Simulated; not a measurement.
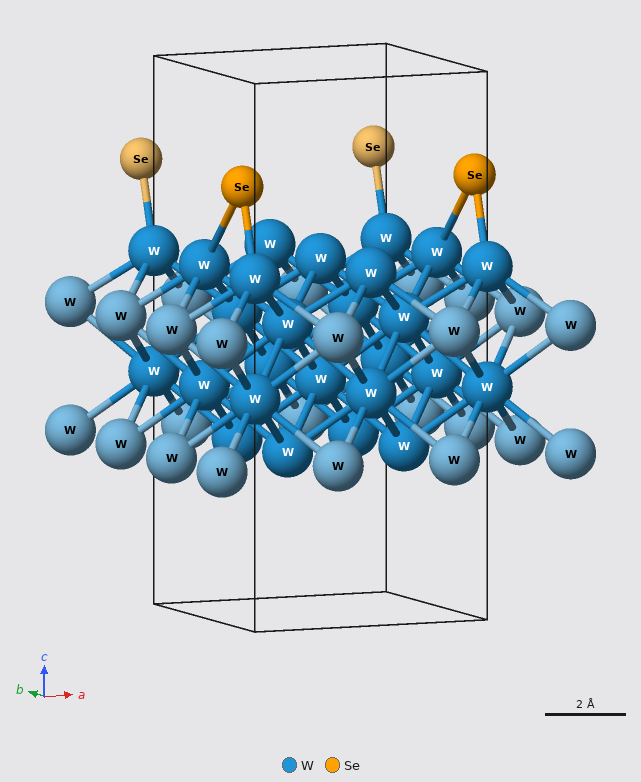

Figure 1. The structure as given in the input (ball-and-stick view of the cell of the calculation, with the vacuum cut short, seen slightly off an axis; neighbours outside the cell are drawn fainter). An atom can appear more than once, as a periodic image.

Run report: W₁₆Se, geometry relaxation (part 1 of 2)

System: W₁₆Se (slab, 17 atoms in the cell).
Method: DFT PBE, scalar-relativistic, plane waves, PAW, PAW set soft_1, no spin polarisation.

The structure derives from an entry of the Crystallography Open Database. The input holds or restrains some coordinates. Forces given for the steps count only the free coordinates.

**The input**
```yaml
crystal:
  lattice:
    - [6.3673983408, 0.0, 0.0]
    - [0.0, 6.3673983408, 0.0]
    - [0.0, 0.0, 20.1425775155]
  atoms:
    - { symbol: W, position: [0.25, 0.25, 0.1985843171] }
    - { symbol: W, position: [0.25, 0.75, 0.1985843171] }
    - { symbol: W, position: [0.75, 0.25, 0.1985843171] }
    - { symbol: W, position: [0.75, 0.75, 0.1985843171] }
    - { symbol: W, position: [0.0, 0.0, 0.2776134078] }
    - { symbol: W, position: [0.0, 0.5, 0.2776134078] }
    - { symbol: W, position: [0.5, 0.0, 0.2776134078] }
    - { symbol: W, position: [0.5, 0.5, 0.2776134078] }
    - { symbol: W, position: [0.25, 0.25, 0.3599451785] }
    - { symbol: W, position: [0.25, 0.75, 0.3599451785] }
    - { symbol: W, position: [0.75, 0.25, 0.3599451785] }
    - { symbol: W, position: [0.75, 0.75, 0.3599451785] }
    - { symbol: W, position: [0.0, 0.0, 0.4290700884] }
    - { symbol: W, position: [0.0, 0.5, 0.4290700884] }
    - { symbol: W, position: [0.5, 0.0, 0.4290700884] }
    - { symbol: W, position: [0.5, 0.5, 0.4290700884] }
    - { symbol: Se, position: [0.0, 0.125, 0.5400369169] }
basis:
  ecutwfc: 420
kpoints:
  mp_grid: { grid: [4, 4, 1] }
hamiltonian:
  xc: pbe
  pseudopotentials: { kind: paw, paw: { folder: soft_1 } }
scf:
  occupations: { method: gaussian, width: 0.1 }
output:
  forces: true
  eigenvalues: true
relax:
  adjacent_minimum: "off"
  f_tol: 0.025
  max_steps: 16
  constraints:
    - { sites: [0, 1, 2, 3, 4, 5, 6, 7, 8, 9, 10, 11, 12, 13, 14, 15] }
    - { sites: [16], fix: xy }
efield:
  axis: 3
  dipole_correction: true
  ramp_width: 0.04
```

Launch command:
```bash
dft run input.yaml --threads 8 --pin off --max-ram 22528MiB --backend cpu --events-out ev --progress --plain --runs-dir out
```

**Log**
```
Engine: dft, aarch64-unknown-linux-gnu
Pseudopotentials: kind: paw
Pseudopotential: W, paw, valence charge 14, recommended cutoff 420 eV (normal), [file]
Pseudopotential: Se, paw, valence charge 16, recommended cutoff 420 eV (normal), [file]
Functional definition: PBE
  parameter kappa = 0.804
  parameter beta = 0.06672455060314922
  exchange = pbe_x(kappa = kappa, mu = beta*pi^2/3)
  correlation = pbe_c(beta = beta)
Crystal: 17 atoms, lattice volume = 816.656 Å³
Basis set: ecut = 420 eV, 15975 PW (Γ), exchange–correlation on 90×90×270 points (8 copies of the dense FFT grid, shifted against one another)
Bands: 144, of which v1, the nominal top of the filled ones, is band 120 counted from 1 (119 counted from 0)
Symmetry: 2 space group operations
Space group: Pm (ITA 6), of the structure as read, at distance tolerance 9.3e-5 Å
k-points: 9 of 16 (time reversal used)
Non-local potential: W, projectors of the file, l = 0: 3, l = 1: 2, l = 2: 2, l = 3: 1
Non-local potential: Se, projectors of the file, l = 0: 2, l = 1: 2, l = 2: 3, l = 3: 1
PAW form: soft (Blöchl's): semilocal exchange-correlation on the pseudo side does not see the compensation charge
PAW one-centre angular grid: W, 590 points (default); XC on 64 Gauss nodes
PAW one-centre angular grid: Se, 590 points (default); XC on 64 Gauss nodes
Initial density: superposition of atomic densities (neutral atoms: chi_scale 0, normalization atom)
Initial wavefunctions: pseudopotential atomic-orbital guess
Functional: x = pbe(κ = 0.804, μ = 0.2195149727645171), c = pbe(β = 0.06672455060314922)
SCF iter   1: F=—  HF=-171637.654736 eV  |F-HF|=—  |Δ(HF+E_count)|=         —  Δρ=4.72e-2  dr2=1.20e2  ethr=3.10e-3  p=-0.000 e·Å  D=-1.34e-6 V/Å  ΔV_dip=0.00 eV  dr2_dipole=6.45e0  V_vac-E_F(+/−)=6.81/6.81 eV  ⟨swp⟩=9.0  Hψ=6162  notcnv=0
efield: sawtooth ramp at fractional position 0.8493 (placed from the atoms, in the widest stretch of the axis that holds none; the zero of the levels goes with the place), width 0.0400; the density the first Hamiltonian is built on has a dipole p = -0.000 e·Å; the dipole correction subtracts the counter field D = -1.34e-6 V/Å, which shifts the + side's vacuum level by +0.00 eV against the − side's; the planar-averaged density in the ramp window peaks in size at 1.0e-6 e/Å³
preconditioner: auto → LDOS  [metal: Δε(μ)=0.053 eV  Ē_g=4.899 eV  σ=0.100 eV  W_gap=0.29  n_scr=146 (ndim 8)  ℏωp=13.1 eV  f_vac=0.542  D(μ)=14.18/eV (n_scr^D=74)  β→1.0]
SCF iter   2: F=—  HF=-171633.755009 eV  |F-HF|=—  |Δ(HF+E_count)|=    3.90e0  Δρ=4.50e-2  dr2=1.26e2  ethr=3.10e-3  p=-0.147 e·Å  D=-3.25e-2 V/Å  ΔV_dip=0.65 eV  dr2_dipole=1.05e0  V_vac-E_F(+/−)=3.43/2.78 eV  ⟨swp⟩=4.2  Hψ=3194  notcnv=0  defer=138
SCF iter   3: F=—  HF=-171624.900103 eV  |F-HF|=—  |Δ(HF+E_count)|=    8.85e0  Δρ=7.89e-3  dr2=3.40e0  ethr=3.10e-3  p=-0.081 e·Å  D=-1.80e-2 V/Å  ΔV_dip=0.36 eV  dr2_dipole=4.79e-2  V_vac-E_F(+/−)=5.21/4.85 eV  ⟨swp⟩=4.1  Hψ=2813  notcnv=0  defer=116
SCF iter   4: F=—  HF=-171624.611094 eV  |F-HF|=—  |Δ(HF+E_count)|=   2.89e-1  Δρ=2.26e-3  dr2=7.78e-2  ethr=1.42e-3  p=-0.128 e·Å  D=-2.84e-2 V/Å  ΔV_dip=0.57 eV  dr2_dipole=8.05e-4  V_vac-E_F(+/−)=4.89/4.32 eV  ⟨swp⟩=2.4  Hψ=1825  notcnv=0  defer=131
SCF iter   5: F=—  HF=-171624.598088 eV  |F-HF|=—  |Δ(HF+E_count)|=   1.30e-2  Δρ=1.04e-3  dr2=1.59e-2  ethr=3.24e-5  p=-0.135 e·Å  D=-2.99e-2 V/Å  ΔV_dip=0.60 eV  dr2_dipole=2.76e-4  V_vac-E_F(+/−)=4.82/4.22 eV  ⟨swp⟩=3.0  Hψ=2320  notcnv=0  defer=131
SCF iter   6: F=—  HF=-171624.598706 eV  |F-HF|=—  |Δ(HF+E_count)|=   6.18e-4  Δρ=3.32e-4  dr2=3.21e-3  ethr=6.64e-6  p=-0.137 e·Å  D=-3.03e-2 V/Å  ΔV_dip=0.61 eV  dr2_dipole=5.34e-4  V_vac-E_F(+/−)=4.79/4.18 eV  ⟨swp⟩=2.3  Hψ=2066  notcnv=0  defer=131
SCF iter   7: F=—  HF=-171624.598575 eV  |F-HF|=—  |Δ(HF+E_count)|=   1.31e-4  Δρ=1.53e-4  dr2=5.06e-4  ethr=1.34e-6  p=-0.139 e·Å  D=-3.07e-2 V/Å  ΔV_dip=0.62 eV  dr2_dipole=6.24e-6  V_vac-E_F(+/−)=4.78/4.16 eV  ⟨swp⟩=2.4  Hψ=1959  notcnv=0  defer=131
SCF iter   8: F=—  HF=-171624.598629 eV  |F-HF|=—  |Δ(HF+E_count)|=   5.43e-5  Δρ=6.52e-5  dr2=7.33e-5  ethr=2.11e-7  p=-0.139 e·Å  D=-3.07e-2 V/Å  ΔV_dip=0.62 eV  dr2_dipole=1.06e-10  V_vac-E_F(+/−)=4.78/4.16 eV  ⟨swp⟩=2.9  Hψ=1934  notcnv=0  defer=131
SCF iter   9: F=—  HF=-171624.598632 eV  |F-HF|=—  |Δ(HF+E_count)|=   2.42e-6  Δρ=2.87e-5  dr2=1.88e-5  ethr=6.51e-9  p=-0.138 e·Å  D=-3.07e-2 V/Å  ΔV_dip=0.62 eV  dr2_dipole=8.73e-7  V_vac-E_F(+/−)=4.78/4.16 eV  ⟨swp⟩=19.0  Hψ=7412  notcnv=0
SCF iter  10: F=-171624.598632 eV  HF=-171624.598634 eV  |F-HF|=2.23e-6  |Δ(HF+E_count)|=   2.26e-6  Δρ=1.21e-5  dr2=3.00e-6  ethr=6.51e-9  p=-0.138 e·Å  D=-3.07e-2 V/Å  ΔV_dip=0.62 eV  dr2_dipole=3.05e-7  V_vac-E_F(+/−)=4.78/4.16 eV  ⟨swp⟩=5.7  Hψ=4020  notcnv=0
SCF 1 converged in 10 iterations: F = -171624.598632 eV  dr2 = 3.00e-6
  greatest PAW one-centre occupation: 1.000 electrons in one spin orbital (limit 2), on the Se atom at site 16 (counted from 0), in its partial waves of l = 2
relax step   1: F+E_penalty+E_count = -171624.59863159 eV  Δ(F+E_penalty+E_count) = +0.000e0 eV  max|allowed force component| = 4.197e-1 eV/Å  Δτ_max = 0.0000 Å  (10 SCF iters, dr2 threshold 1.56e-5 eV, accepted)
Initial density: handed on by an earlier stage of this run
Initial wavefunctions: those handed on with the density
iter 1 solved again at ethr=9.21e-6 eV; its pass at ethr=3.10e-3 eV (dr2=2.21e-2 eV) is discarded
SCF iter   1: F=—  HF=-171624.606002 eV  |F-HF|=—  |Δ(HF+E_count)|=         —  Δρ=9.85e-4  dr2=2.30e-2  ethr=9.21e-6  p=-0.138 e·Å  D=-3.07e-2 V/Å  ΔV_dip=0.62 eV  dr2_dipole=2.95e-3  V_vac-E_F(+/−)=4.78/4.16 eV  ⟨swp⟩=2.0  Hψ=3455  notcnv=0  defer=101
efield: sawtooth ramp at fractional position 0.8493 (handed on by an earlier solve), width 0.0400; the density the first Hamiltonian is built on has a dipole p = -0.138 e·Å; the dipole correction subtracts the counter field D = -3.07e-2 V/Å, which shifts the + side's vacuum level by +0.62 eV against the − side's; the planar-averaged density in the ramp window peaks in size at 8.3e-6 e/Å³
preconditioner: auto → LDOS  [metal: Δε(μ)=0.012 eV  Ē_g=4.285 eV  σ=0.100 eV  W_gap=0.06  n_scr=146 (ndim 8)  ℏωp=13.1 eV  f_vac=0.550  D(μ)=26.62/eV (n_scr^D=218)  β→1.0]
SCF iter   2: F=—  HF=-171624.603421 eV  |F-HF|=—  |Δ(HF+E_count)|=   2.58e-3  Δρ=4.48e-4  dr2=3.80e-3  ethr=9.21e-6  p=-0.123 e·Å  D=-2.73e-2 V/Å  ΔV_dip=0.55 eV  dr2_dipole=9.27e-5  V_vac-E_F(+/−)=4.71/4.16 eV  ⟨swp⟩=2.2  Hψ=1695  notcnv=0  defer=101
SCF iter   3: F=—  HF=-171624.602599 eV  |F-HF|=—  |Δ(HF+E_count)|=   8.21e-4  Δρ=1.93e-4  dr2=8.30e-4  ethr=1.58e-6  p=-0.126 e·Å  D=-2.78e-2 V/Å  ΔV_dip=0.56 eV  dr2_dipole=9.59e-7  V_vac-E_F(+/−)=4.72/4.16 eV  ⟨swp⟩=3.0  Hψ=2345  notcnv=0  defer=101
SCF iter   4: F=—  HF=-171624.602454 eV  |F-HF|=—  |Δ(HF+E_count)|=   1.45e-4  Δρ=4.76e-5  dr2=8.86e-5  ethr=3.46e-7  p=-0.124 e·Å  D=-2.74e-2 V/Å  ΔV_dip=0.55 eV  dr2_dipole=1.20e-6  V_vac-E_F(+/−)=4.71/4.16 eV  ⟨swp⟩=2.8  Hψ=1931  notcnv=0  defer=101
SCF iter   5: F=—  HF=-171624.602449 eV  |F-HF|=—  |Δ(HF+E_count)|=   5.16e-6  Δρ=2.52e-5  dr2=2.76e-5  ethr=3.69e-8  p=-0.123 e·Å  D=-2.73e-2 V/Å  ΔV_dip=0.55 eV  dr2_dipole=1.02e-6  V_vac-E_F(+/−)=4.71/4.16 eV  ⟨swp⟩=2.0  Hψ=1697  notcnv=0  defer=101
SCF iter   6: F=-171624.602442 eV  HF=-171624.602448 eV  |F-HF|=5.94e-6  |Δ(HF+E_count)|=   1.31e-6  Δρ=1.12e-5  dr2=6.14e-6  ethr=4.59e-9  p=-0.123 e·Å  D=-2.72e-2 V/Å  ΔV_dip=0.55 eV  dr2_dipole=7.95e-7  V_vac-E_F(+/−)=4.71/4.16 eV  ⟨swp⟩=13.6  Hψ=5752  notcnv=0
SCF 2 converged in 6 iterations: F = -171624.602442 eV  dr2 = 6.14e-6
relax step   2: F+E_penalty+E_count = -171624.60244159 eV  Δ(F+E_penalty+E_count) = -3.810e-3 eV  max|allowed force component| = 2.703e-1 eV/Å  Δτ_max = 0.0454 Å  (6 SCF iters, dr2 threshold 1.10e-5 eV, accepted)
SCF iter   1: F=—  HF=-171624.605332 eV  |F-HF|=—  |Δ(HF+E_count)|=         —  Δρ=3.65e-4  dr2=3.15e-3  ethr=1.27e-5  p=-0.123 e·Å  D=-2.72e-2 V/Å  ΔV_dip=0.55 eV  dr2_dipole=4.11e-4  V_vac-E_F(+/−)=4.71/4.16 eV  ⟨swp⟩=2.0  Hψ=2087  notcnv=0  defer=22
efield: sawtooth ramp at fractional position 0.8493 (handed on by an earlier solve), width 0.0400; the density the first Hamiltonian is built on has a dipole p = -0.123 e·Å; the dipole correction subtracts the counter field D = -2.72e-2 V/Å, which shifts the + side's vacuum level by +0.55 eV against the − side's; the planar-averaged density in the ramp window peaks in size at 7.9e-6 e/Å³
preconditioner: auto → LDOS  [metal: Δε(μ)=0.011 eV  Ē_g=4.282 eV  σ=0.100 eV  W_gap=0.06  n_scr=146 (ndim 8)  ℏωp=13.1 eV  f_vac=0.550  D(μ)=27.17/eV (n_scr^D=218)  β→1.0]
SCF iter   2: F=—  HF=-171624.604817 eV  |F-HF|=—  |Δ(HF+E_count)|=   5.15e-4  Δρ=1.62e-4  dr2=4.77e-4  ethr=1.31e-6  p=-0.128 e·Å  D=-2.84e-2 V/Å  ΔV_dip=0.57 eV  dr2_dipole=1.38e-5  V_vac-E_F(+/−)=4.73/4.16 eV  ⟨swp⟩=2.8  Hψ=1973  notcnv=0  defer=22
SCF iter   3: F=—  HF=-171624.604741 eV  |F-HF|=—  |Δ(HF+E_count)|=   7.64e-5  Δρ=7.52e-5  dr2=1.22e-4  ethr=1.99e-7  p=-0.127 e·Å  D=-2.82e-2 V/Å  ΔV_dip=0.57 eV  dr2_dipole=1.46e-7  V_vac-E_F(+/−)=4.73/4.16 eV  ⟨swp⟩=3.0  Hψ=2516  notcnv=0  defer=22
SCF iter   4: F=—  HF=-171624.604719 eV  |F-HF|=—  |Δ(HF+E_count)|=   2.16e-5  Δρ=1.84e-5  dr2=1.17e-5  ethr=5.06e-8  p=-0.128 e·Å  D=-2.84e-2 V/Å  ΔV_dip=0.57 eV  dr2_dipole=1.28e-7  V_vac-E_F(+/−)=4.73/4.16 eV  ⟨swp⟩=2.2  Hψ=1838  notcnv=0  defer=22
SCF iter   5: F=-171624.604716 eV  HF=-171624.604719 eV  |F-HF|=2.73e-6  |Δ(HF+E_count)|=   7.00e-7  Δρ=8.63e-6  dr2=3.29e-6  ethr=1.90e-9  p=-0.128 e·Å  D=-2.84e-2 V/Å  ΔV_dip=0.57 eV  dr2_dipole=1.32e-7  V_vac-E_F(+/−)=4.73/4.16 eV  ⟨swp⟩=11.6  Hψ=5761  notcnv=0
SCF 3 converged in 5 iterations: F = -171624.604716 eV  dr2 = 3.29e-6
relax step   3: F+E_penalty+E_count = -171624.60471599 eV  Δ(F+E_penalty+E_count) = -2.274e-3 eV  max|allowed force component| = 6.851e-3 eV/Å  Δτ_max = 0.0165 Å  (5 SCF iters, dr2 threshold 4.57e-6 eV, accepted)
iter 1 solved again at ethr=1.37e-9 eV; its pass at ethr=3.10e-3 eV (dr2=3.30e-6 eV) is discarded
SCF iter   1: F=—  HF=-171624.604714 eV  |F-HF|=—  |Δ(HF+E_count)|=         —  Δρ=8.64e-6  dr2=3.30e-6  ethr=1.37e-9  p=-0.128 e·Å  D=-2.84e-2 V/Å  ΔV_dip=0.57 eV  dr2_dipole=1.31e-7  V_vac-E_F(+/−)=4.73/4.16 eV  ⟨swp⟩=1.0  Hψ=3060  notcnv=0
efield: sawtooth ramp at fractional position 0.8493 (handed on by an earlier solve), width 0.0400; the density the first Hamiltonian is built on has a dipole p = -0.128 e·Å; the dipole correction subtracts the counter field D = -2.84e-2 V/Å, which shifts the + side's vacuum level by +0.57 eV against the − side's; the planar-averaged density in the ramp window peaks in size at 7.9e-6 e/Å³
preconditioner: auto → LDOS  [metal: Δε(μ)=0.011 eV  Ē_g=4.282 eV  σ=0.100 eV  W_gap=0.06  n_scr=146 (ndim 8)  ℏωp=13.1 eV  f_vac=0.550  D(μ)=27.06/eV (n_scr^D=218)  β→1.0]
SCF iter   2: F=—  HF=-171624.604719 eV  |F-HF|=—  |Δ(HF+E_count)|=   4.52e-6  Δρ=7.79e-6  dr2=1.65e-6  ethr=1.37e-9  p=-0.128 e·Å  D=-2.84e-2 V/Å  ΔV_dip=0.57 eV  dr2_dipole=9.29e-8  V_vac-E_F(+/−)=4.73/4.16 eV  ⟨swp⟩=2.0  Hψ=2019  notcnv=0
SCF iter   3: F=—  HF=-171624.604719 eV  |F-HF|=—  |Δ(HF+E_count)|=   1.60e-7  Δρ=2.76e-6  dr2=3.85e-7  ethr=6.89e-10  p=-0.128 e·Å  D=-2.84e-2 V/Å  ΔV_dip=0.57 eV  dr2_dipole=3.10e-8  V_vac-E_F(+/−)=4.73/4.16 eV  ⟨swp⟩=2.0  Hψ=2002  notcnv=0
SCF iter   4: F=-171624.604719 eV  HF=-171624.604719 eV  |F-HF|=2.15e-8  |Δ(HF+E_count)|=   1.50e-8  Δρ=7.12e-7  dr2=2.40e-8  ethr=4.17e-11  p=-0.128 e·Å  D=-2.84e-2 V/Å  ΔV_dip=0.57 eV  dr2_dipole=2.73e-9  V_vac-E_F(+/−)=4.73/4.16 eV  ⟨swp⟩=3.4  Hψ=4371  notcnv=0
SCF 4 converged in 4 iterations: F = -171624.604719 eV  dr2 = 2.40e-8
relax step   4: F+E_penalty+E_count = -171624.60471874 eV  Δ(F+E_penalty+E_count) = -2.754e-6 eV  max|allowed force component| = 6.133e-3 eV/Å  Δτ_max = 0.0000 Å  (4 SCF iters, accepted)
```

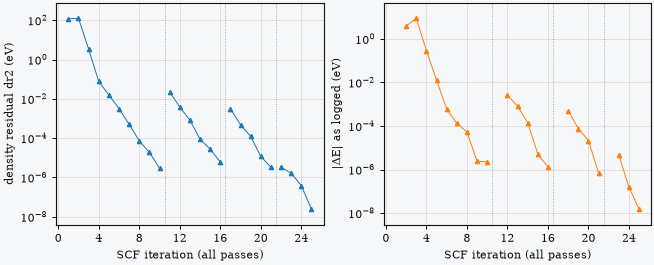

Figure 2. Convergence of the self-consistent field: density residual dr2 and size of the energy change against the SCF iteration. The dotted lines part the SCF passes of the relaxation: geometry steps, rejected trials and re-solves on a re-selected basis. The passes take 10, 6, 5 and 4 iterations.

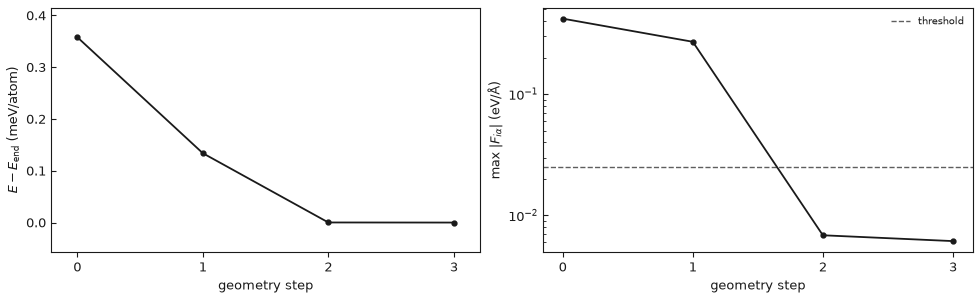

Figure 3. Progress of the restrained relaxation, step by step (the first geometry is step 0 here and step 1 in the log).

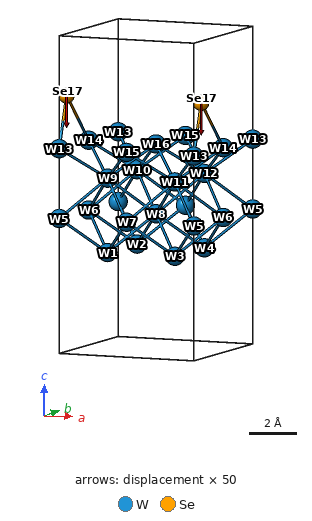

Figure 4. The starting structure with the displacements as red arrows, magnified 50 times (ball-and-stick view of the cell of the calculation, with the vacuum cut short, seen slightly off an axis). The atom that moves furthest is Se17 (0.029 Å). W stays in place. The cell doesn't change. Among the contacts that change: W13–Se17 2.373 → 2.345 Å, W14–Se17 3.271 → 3.251 Å. The energy falls by 0.4 meV per atom in 3 geometry steps. Largest force component: 0.42 eV/Å at the start, 0.0061 eV/Å at the end. (Atoms are counted from 1 in the order of the input.)

```
SCF converged after 4 iterations
Free energy (F): -171624.604719 eV
Harris-Foulkes:  -171624.604719 eV  (|F-HF|=2.15e-8)
Internal energy: -171624.469440 eV  (E = F + TS)
E sigma→0 (E₀):  -171624.537079 eV
Entropy (-TS):   -0.135279 eV (-7.958 meV/atom)
Fermi energy:    4.299371 eV
Dipole field:    D = -0.028403 V/Å  (p = -0.128184 e·Å, saw-weighted, corrected)
Work function:   Φ+ = 4.7314 eV   Φ− = 4.1592 eV
Levels:          The Fermi level and band energies are counted from a zero that moves with the ramp; work functions are not
--- Per-component energies (eV) ---
  E_band       = -5728.788642
  E_kinetic    = 6821.028337
  E_local      = -195919.003198  (includes V_loc(G=0)·N_el)
  E_nonlocal   = -750.920850
  E_hartree    = 95332.574425
  E_xc         = -4339.538145
  E_vxc        = -3753.288742  (∫ρ·V_xc dr)
  E_paw        = -139374.591669  (= ΣΔE_a)
  E_vpaw       = -2786.524525  (= ΣTr[D̂ρ^β])
  E_aug_tail   = 0.002034  (compensation charges beyond the density's cutoff)
  E_efield     = 0.001820  (sawtooth field / dipole correction)
  E_vefield    = -5.239658  (∫n·V_field dr)
  E_ewald      = 66605.977806
  E_smearing   = -0.135279  (= −TS)
  E_closure    = -0.000000  (closes the sum)
  Σ components = -171624.604719   (vs F -171624.604719, Δ=0.00e0)
--- Forces (eV/Å), atoms counted from 1 ---
  atom   1  W      0.01864826     0.01674283     2.12233939
  atom   2  W      0.03739832    -0.02509267     2.09566733
  atom   3  W     -0.01864826     0.01674283     2.12233939
  atom   4  W     -0.03739832    -0.02509267     2.09566733
  atom   5  W      0.00000000     0.00561901    -2.22974002
  atom   6  W      0.00000000     0.02458113    -2.00563406
  atom   7  W      0.00000000     0.00085000    -2.05422794
  atom   8  W      0.00000000     0.04007091    -2.40863607
  atom   9  W      0.37419092     0.32692074    -0.57601565
  atom  10  W      0.67040830    -0.46021973    -0.29961876
  atom  11  W     -0.37419092     0.32692074    -0.57601565
  atom  12  W     -0.67040830    -0.46021973    -0.29961876
  atom  13  W      0.00000000    -0.24643859     1.59227184
  atom  14  W      0.00000000    -0.10328440     0.73161294
  atom  15  W      0.00000000    -0.00825088    -0.10904686
  atom  16  W      0.00000000    -0.06041445    -0.20765868
  atom  17  Se     0.00000000     0.63056873     0.00613321
  max |Σ_I F_I| component: 1.81e-4 eV/Å
```

Timing: the PBE relaxation behind this (17 atoms in its input) took 1.8 min (wall time) on 8 threads of Arm Neoverse N1, with a peak memory of 3.6 GiB. The host was shared, and the program was a development build.
